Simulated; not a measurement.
Single-point calculation of Mg$_{6}$O$_{6}$F (charge −1)

System: Mg$_{6}$O$_{6}$F (defect cell, 13 atoms in the cell, total charge −1).
Method: DFT PBEsol, scalar-relativistic, plane waves, PAW, PAW set soft_1, no spin polarisation.

The structure derives from a Materials Project entry. Figures and captions count atoms from 1; the log counts them from 0 in places.

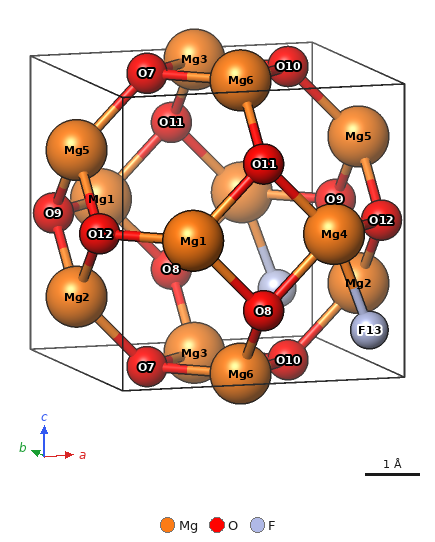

*The structure (ball-and-stick view of the cell of the calculation, seen slightly off an axis; atoms are numbered from 1 in the order of the input).*

The input
```yaml
crystal:
  lattice:
    - [5.5908553031, 0.0, 0.0]
    - [0.0, 5.5908553031, 0.0]
    - [0.0, 0.0, 5.5908553031]
  atoms:
    - { symbol: Mg, position: [0.25, 0.0, 0.5] }
    - { symbol: Mg, position: [0.0, 0.5, 0.25] }
    - { symbol: Mg, position: [0.5, 0.75, 0.0] }
    - { symbol: Mg, position: [0.75, 0.0, 0.5] }
    - { symbol: Mg, position: [0.0, 0.5, 0.75] }
    - { symbol: Mg, position: [0.5, 0.25, 0.0] }
    - { symbol: O, position: [0.25, 0.5, 0.0] }
    - { symbol: O, position: [0.5, 0.0, 0.25] }
    - { symbol: O, position: [0.0, 0.75, 0.5] }
    - { symbol: O, position: [0.75, 0.5, 0.0] }
    - { symbol: O, position: [0.5, 0.0, 0.75] }
    - { symbol: O, position: [0.0, 0.25, 0.5] }
    - { symbol: F, position: [0.8750255931, 0.0, 0.1666666667] }
total_charge: -1
basis:
  ecutwfc: 420
kpoints:
  mp_grid: { grid: [4, 4, 4] }
hamiltonian:
  xc: pbesol
  pseudopotentials: { kind: paw, paw: { folder: soft_1 } }
scf:
  occupations: { method: gaussian, width: 0.05 }
output:
  forces: true
  stress: true
  eigenvalues: true
  write_density: true
  write_potential: true
  elf: true
  volumetric_format: npy
```

Launch command:
```bash
dft run input.yaml --threads 4 --pin off --max-ram 8192MiB --backend cpu --events-out ev --progress --plain --runs-dir out
```

Output
```
Warning: [file] the record states the generating functional pbe (its physics header spells it `PBE`), which answers neither for hamiltonian.xc's functional nor for the pbesol family's — results may be inconsistent (PPs are generated against a specific XC)
Warning: [file] the record states the generating functional pbe (its physics header spells it `PBE`), which answers neither for hamiltonian.xc's functional nor for the pbesol family's — results may be inconsistent (PPs are generated against a specific XC)
Warning: [file] the record states the generating functional pbe (its physics header spells it `PBE`), which answers neither for hamiltonian.xc's functional nor for the pbesol family's — results may be inconsistent (PPs are generated against a specific XC)
Engine: dft, x86_64-unknown-linux-gnu
Pseudopotentials: kind: paw
Pseudopotential: Mg, paw, valence charge 10, recommended cutoff 420 eV (normal), [file]
Pseudopotential: O, paw, valence charge 6, recommended cutoff 420 eV (normal), [file]
Pseudopotential: F, paw, valence charge 7, recommended cutoff 420 eV (normal), [file]
Functional definition: PBEsol
  exchange = pbesol_x
  correlation = pbesol_c
Crystal: 13 atoms, lattice volume = 174.757 Å³
Basis set: ecut = 420 eV, 3407 PW (Γ), exchange–correlation on 80×80×80 points (8 copies of the dense FFT grid, shifted against one another)
Bands: 65, of which v1, the nominal top of the filled ones, is band 52 counted from 1 (51 counted from 0)
Symmetry: 2 space group operations
Space group: Pm (ITA 6), of the structure as read, at distance tolerance 5.6e-5 Å
k-points: 30 of 64 (time reversal used)
Non-local potential: Mg, projectors of the file, l = 0: 3, l = 1: 2, l = 2: 1
Non-local potential: O, projectors of the file, l = 0: 2, l = 1: 2, l = 2: 1
Non-local potential: F, projectors of the file, l = 0: 2, l = 1: 2, l = 2: 1
PAW form: soft (Blöchl's): semilocal exchange-correlation on the pseudo side does not see the compensation charge
PAW frozen core: Mg, regenerated for the run's functional, and the local potential with it (the file was generated under x = pbe(κ = 0.804, μ = 0.2195149727645171), c = pbe(β = 0.06672455060314922))
PAW frozen core: O, regenerated for the run's functional, and the local potential with it (the file was generated under x = pbe(κ = 0.804, μ = 0.2195149727645171), c = pbe(β = 0.06672455060314922))
PAW frozen core: F, regenerated for the run's functional, and the local potential with it (the file was generated under x = pbe(κ = 0.804, μ = 0.2195149727645171), c = pbe(β = 0.06672455060314922))
PAW one-centre angular grid: Mg, 110 points (default); XC on 64 Gauss nodes
PAW one-centre angular grid: O, 110 points (default); XC on 64 Gauss nodes
PAW one-centre angular grid: F, 110 points (default); XC on 64 Gauss nodes
Initial density: superposition of atomic densities (chi_scale 0.1, normalization cell, long waves kept (reshape's long-wave potential 0.31 eV rms))
Initial wavefunctions: pseudopotential atomic-orbital guess
Functional: x = pbesol(κ = 0.804, μ = 0.12345679012345678), c = pbesol(β = 0.046)
SCF iter   1: F=—  HF=-15657.684666 eV  |F-HF|=—  |Δ(HF+E_count)|=         —  Δρ=2.42e-1  dr2=1.32e2  ethr=3.10e-3  ⟨swp⟩=6.1  Hψ=8305  notcnv=0  defer=29
preconditioner: auto → LDOS  [metal: Δε(μ)=0.004 eV  Ē_g=10.616 eV  σ=0.050 eV  W_gap=0.05  n_scr=32 (ndim 8)  ℏωp=18.6 eV  f_vac=0.048  D(μ)=9.03/eV (n_scr^D=80)  β→1.0]
SCF iter   2: F=—  HF=-15649.869948 eV  |F-HF|=—  |Δ(HF+E_count)|=    7.81e0  Δρ=1.40e-1  dr2=1.21e1  ethr=3.10e-3  ⟨swp⟩=4.0  Hψ=5254  notcnv=0  defer=207
SCF iter   3: F=—  HF=-15647.720638 eV  |F-HF|=—  |Δ(HF+E_count)|=    2.15e0  Δρ=7.09e-2  dr2=6.47e0  ethr=3.10e-3  ⟨swp⟩=3.2  Hψ=3525  notcnv=0  defer=209
SCF iter   4: F=—  HF=-15647.167103 eV  |F-HF|=—  |Δ(HF+E_count)|=   5.54e-1  Δρ=3.11e-2  dr2=1.20e0  ethr=3.10e-3  ⟨swp⟩=2.8  Hψ=3319  notcnv=0  defer=215
SCF iter   5: F=—  HF=-15646.967999 eV  |F-HF|=—  |Δ(HF+E_count)|=   1.99e-1  Δρ=1.39e-2  dr2=3.15e-1  ethr=1.16e-3  ⟨swp⟩=2.0  Hψ=3174  notcnv=0  defer=215
SCF iter   6: F=—  HF=-15646.903139 eV  |F-HF|=—  |Δ(HF+E_count)|=   6.49e-2  Δρ=5.03e-3  dr2=7.29e-2  ethr=3.03e-4  ⟨swp⟩=2.6  Hψ=2678  notcnv=0  defer=215
SCF iter   7: F=—  HF=-15646.891454 eV  |F-HF|=—  |Δ(HF+E_count)|=   1.17e-2  Δρ=2.57e-3  dr2=1.88e-2  ethr=7.01e-5  ⟨swp⟩=2.0  Hψ=2448  notcnv=0  defer=215
SCF iter   8: F=—  HF=-15646.887687 eV  |F-HF|=—  |Δ(HF+E_count)|=   3.77e-3  Δρ=1.00e-3  dr2=1.76e-3  ethr=1.81e-5  ⟨swp⟩=2.0  Hψ=2835  notcnv=0  defer=215
SCF iter   9: F=—  HF=-15646.887427 eV  |F-HF|=—  |Δ(HF+E_count)|=   2.60e-4  Δρ=6.43e-4  dr2=6.78e-4  ethr=1.69e-6  ⟨swp⟩=2.0  Hψ=2542  notcnv=0  defer=215
SCF iter  10: F=—  HF=-15646.887270 eV  |F-HF|=—  |Δ(HF+E_count)|=   1.57e-4  Δρ=6.85e-5  dr2=8.37e-6  ethr=6.52e-7  ⟨swp⟩=2.0  Hψ=2520  notcnv=0  defer=215
SCF iter  11: F=—  HF=-15646.886930 eV  |F-HF|=—  |Δ(HF+E_count)|=   3.41e-4  Δρ=2.51e-5  dr2=1.06e-6  ethr=8.05e-9  ⟨swp⟩=2.0  Hψ=2889  notcnv=0  defer=215
SCF iter  12: F=—  HF=-15646.886931 eV  |F-HF|=—  |Δ(HF+E_count)|=   9.32e-7  Δρ=1.49e-5  dr2=3.13e-7  ethr=1.02e-9  ⟨swp⟩=2.0  Hψ=2742  notcnv=0  defer=215
SCF iter  13: F=-15646.886931 eV  HF=-15646.886931 eV  |F-HF|=9.61e-9  |Δ(HF+E_count)|=   8.47e-8  Δρ=6.03e-6  dr2=4.72e-8  ethr=9.62e-11  ⟨swp⟩=17.0  Hψ=15367  notcnv=0
SCF 1 converged in 13 iterations: F = -15646.886931 eV  dr2 = 4.72e-8
  greatest PAW one-centre occupation: 1.000 electrons in one spin orbital (limit 2), on the Mg atom at site 3 (counted from 0), in its partial waves of l = 0
```

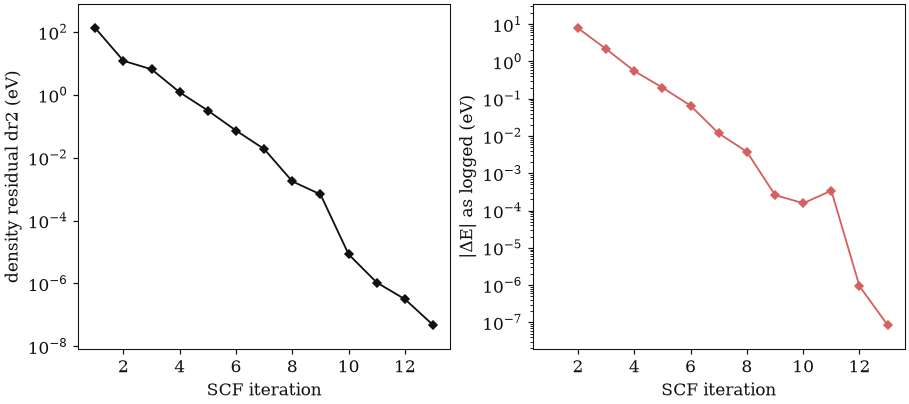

*Convergence of the self-consistent field: density residual dr2 and size of the energy change against the SCF iteration.*

The residual falls at every step.

```
SCF converged after 13 iterations
Free energy (F): -15646.886931 eV
Harris-Foulkes:  -15646.886931 eV  (|F-HF|=9.61e-9)
Internal energy: -15646.886931 eV  (E = F + TS)
E sigma→0 (E₀):  -15646.886931 eV
Fermi energy:    5.431354 eV
--- Per-component energies (eV) ---
  E_band       = -2186.003508
  E_kinetic    = 1657.298349
  E_local      = -14004.974708  (includes V_loc(G=0)·N_el)
  E_nonlocal   = 1576.824693
  E_hartree    = 5015.346069
  E_xc         = -675.114747
  E_vxc        = -869.546334  (∫ρ·V_xc dr)
  E_paw        = -2874.873209  (= ΣΔE_a)
  E_vpaw       = -576.303067  (= ΣTr[D̂ρ^β])
  E_aug_tail   = 0.004719  (compensation charges beyond the density's cutoff)
  E_ewald      = -6342.005440
  E_core_change = 0.607344  (= ΣΔE_core)
  E_smearing   = -0.000000  (= −TS)
  E_closure    = -0.000000  (closes the sum)
  E_deformation_potential = -12.240017  (in the stress; not in F)
  Σ components = -15646.886931   (vs F -15646.886931, Δ=0.00e0)
--- Forces (eV/Å), atoms counted from 1 ---
  atom   1  Mg    -0.56621453     0.00000000    -0.73152342
  atom   2  Mg    -0.28595469     0.00000000    -0.19271525
  atom   3  Mg     0.62746005     0.67492650     0.45414884
  atom   4  Mg     0.61353600     0.00000000    -1.22170078
  atom   5  Mg    -0.10078380     0.00000000     0.08777592
  atom   6  Mg     0.62746005    -0.67492650     0.45414884
  atom   7  O      0.24033487     0.00000000    -0.09802807
  atom   8  O     -3.50324820     0.00000000     0.94901845
  atom   9  O      0.47402444    -1.07366926     1.51901203
  atom  10  O     -0.42051190     0.00000000    -0.31522127
  atom  11  O     -0.28584588     0.00000000    -0.21074730
  atom  12  O      0.47402444     1.07366926     1.51901203
  atom  13  F      2.10568377     0.00000000    -2.21314064
  max |Σ_I F_I| component: 3.94e-5 eV/Å
--- Stress (GPa, compression-positive) ---
        1.527681       0.000000      -0.159907
        0.000000      -2.678232       0.000000
       -0.159905       0.000000      -1.276043
  P = ⅓ Tr σ = -0.8089 GPa (-8.089 kbar)
--- Band table (eV; the first three rows and the last of 30) ---
  k-point 0: bands = ["-68.4917", "-68.4845", "-68.4689", "-68.4512", "-68.2692", "-67.9555", "-35.4821", "-35.4681", "-35.4677", "-35.4542", "-35.4467", "-35.4431", "-35.4379", "-35.4245", "-35.4228", "-35.4096", "-35.3607", "-35.3323", "-35.2585", "-35.2294", "-35.1921", "-34.9622", "-34.9084", "-34.8647", "-15.8039", "-12.8274", "-12.4443", "-12.2141", "-12.0262", "-11.7171", "-11.5406", "-0.1803", "-0.1477", "0.4524", "0.5018", "0.5605", "0.7112", "1.4596", "1.5430", "1.8164", "1.8827", "2.1990", "2.3033", "2.3072", "2.6148", "2.7087", "3.0363", "3.2361", "3.3022", "3.4765", "3.8079", "4.6470", "6.2050", "9.7358", "11.0850", "11.2186", "11.2668", "12.5281", "12.6741", "12.7181", "13.2031", "13.3805", "13.4450", "13.5308", "14.4967"]
  k-point 1: bands = ["-68.4917", "-68.4845", "-68.4686", "-68.4516", "-68.2692", "-67.9555", "-35.4821", "-35.4677", "-35.4673", "-35.4541", "-35.4469", "-35.4431", "-35.4380", "-35.4213", "-35.4125", "-35.4111", "-35.3607", "-35.3450", "-35.2585", "-35.2294", "-35.1921", "-34.9622", "-34.9085", "-34.8647", "-15.8013", "-12.7937", "-12.4452", "-12.2179", "-12.0271", "-11.7167", "-11.5890", "-0.1819", "-0.0348", "0.4633", "0.5054", "0.6277", "0.9309", "1.3859", "1.5030", "1.8417", "1.8947", "2.1766", "2.3883", "2.3977", "2.5523", "2.6555", "2.7337", "3.0354", "3.2484", "3.3218", "3.8050", "4.6469", "6.8193", "9.3707", "10.8484", "11.0633", "11.3011", "12.1950", "12.7627", "12.9283", "13.3780", "13.4674", "13.6947", "13.8080", "14.5940"]
  k-point 2: bands = ["-68.4917", "-68.4845", "-68.4682", "-68.4520", "-68.2692", "-67.9555", "-35.4820", "-35.4678", "-35.4665", "-35.4541", "-35.4473", "-35.4431", "-35.4382", "-35.4192", "-35.4131", "-35.3906", "-35.3674", "-35.3607", "-35.2585", "-35.2294", "-35.1921", "-34.9622", "-34.9085", "-34.8647", "-15.7987", "-12.7526", "-12.4610", "-12.2099", "-12.0276", "-11.7163", "-11.6418", "-0.1704", "-0.0365", "0.4244", "0.5381", "1.0859", "1.2356", "1.3280", "1.5583", "1.6742", "1.9001", "1.9566", "2.1577", "2.2970", "2.5227", "2.5399", "2.6682", "3.0328", "3.2028", "3.2584", "3.7999", "4.6465", "7.7091", "8.6356", "10.6777", "10.9298", "11.3563", "12.1480", "12.5605", "12.8662", "13.3758", "14.0056", "14.1279", "14.3808", "14.4930"]
  k-point 29: bands = ["-68.4882", "-68.4880", "-68.4682", "-68.4520", "-68.2692", "-67.9555", "-35.4765", "-35.4730", "-35.4598", "-35.4526", "-35.4477", "-35.4415", "-35.4190", "-35.4128", "-35.4051", "-35.4047", "-35.3905", "-35.3673", "-35.2585", "-35.2293", "-35.1853", "-34.9623", "-34.9117", "-34.8686", "-15.7881", "-12.5232", "-12.4289", "-12.2411", "-12.0485", "-11.9961", "-11.6614", "0.4843", "0.7440", "0.8515", "0.8855", "1.1065", "1.1436", "1.1881", "1.3709", "1.6997", "1.7259", "1.9630", "2.0319", "2.1680", "2.2345", "2.3007", "2.3423", "2.3830", "2.5589", "3.5327", "3.5788", "4.3141", "9.0615", "10.2689", "10.3338", "10.3603", "10.5484", "11.1854", "11.3430", "12.3350", "14.9976", "15.0876", "15.1145", "15.2114", "15.3108"]
```

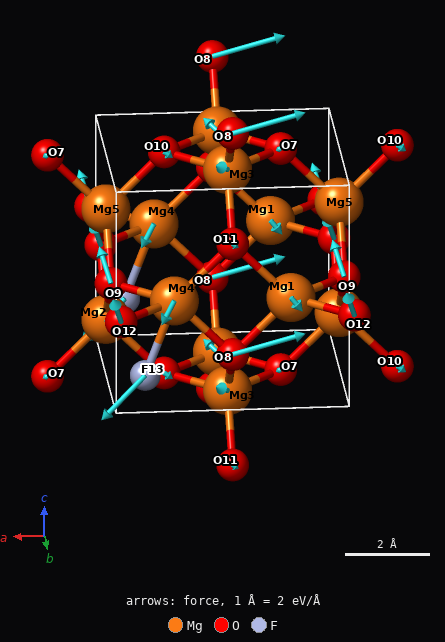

*Forces on the atoms as teal arrows (ball-and-stick view of the cell of the calculation, seen at an oblique angle; bonded neighbours outside the cell are drawn too; atoms are numbered from 1 in the order of the input); the smallest are left out.*

The largest act on O8 (3.63 eV/Å); F13 (3.05 eV/Å); O9, O12 (1.92 eV/Å); Mg4 (1.37 eV/Å). The geometry is not a stationary point of this energy.

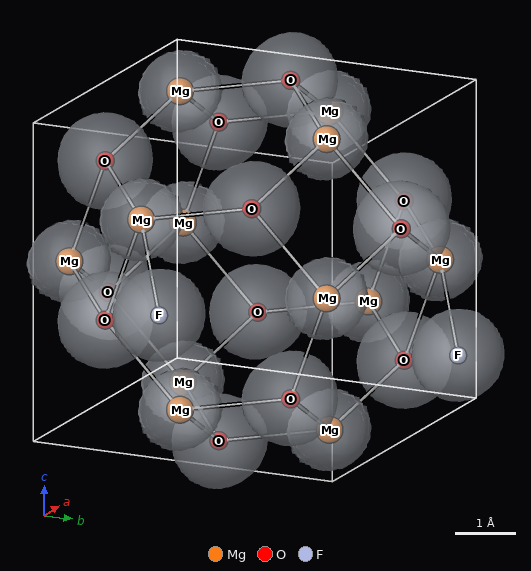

*Isosurface of the valence charge density (pseudo) at 0.8 e/Å³ (grey), seen at an oblique angle. Sticks mark near contacts. The outline is the calculation cell.*

At this value the density breaks into separate islands; it holds about 80 % of the electrons treated as valence (semicore included). It is pinched off along the Mg–O (1.98 Å) and Mg–F (1.99 Å) contacts. On the grid the lowest density along these lines, outside the cores, is 0.4 e/Å³ (Mg–O, 1.98 Å) and 0.31 e/Å³ (Mg–F, 1.99 Å). The fields are those of the smooth PAW valence density.

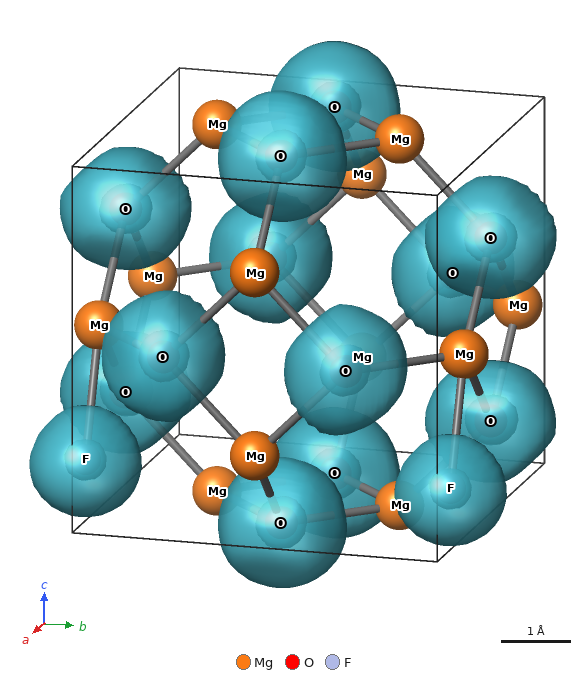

*Isosurface of the electron localisation function at 0.7 (cyan), seen slightly off an axis. Only the valence region is drawn (cores and ρ < 0.01 e/Å³ removed). Sticks mark near contacts. The outline is the calculation cell.*

Values along the shortest contacts: Mg–O (1.98 Å): the ELF is about 0.40 at the midpoint. Mg–F (1.99 Å): the ELF is about 0.25 at the midpoint.

Summary

| quantity | value |
| --- | --- |
| outcome | converged |
| electrons treated | 104 |
| free energy | −15646.8869 eV |
| Fermi energy | 5.431 eV |
| gap on the k-point mesh | 1.55 eV |
| pressure | −0.81 GPa |
| largest force (length of the vector) | 3.630 eV/Å |
| hardware | 4 threads of Intel Xeon @ 2.60GHz (Ice Lake), 24 GiB of memory available, shared host |
| wall time | 9.1 s (CPU time 35 s) |
| peak memory | 0.67 GiB |

Remarks

The program warns: the PAW datasets were made with another functional.
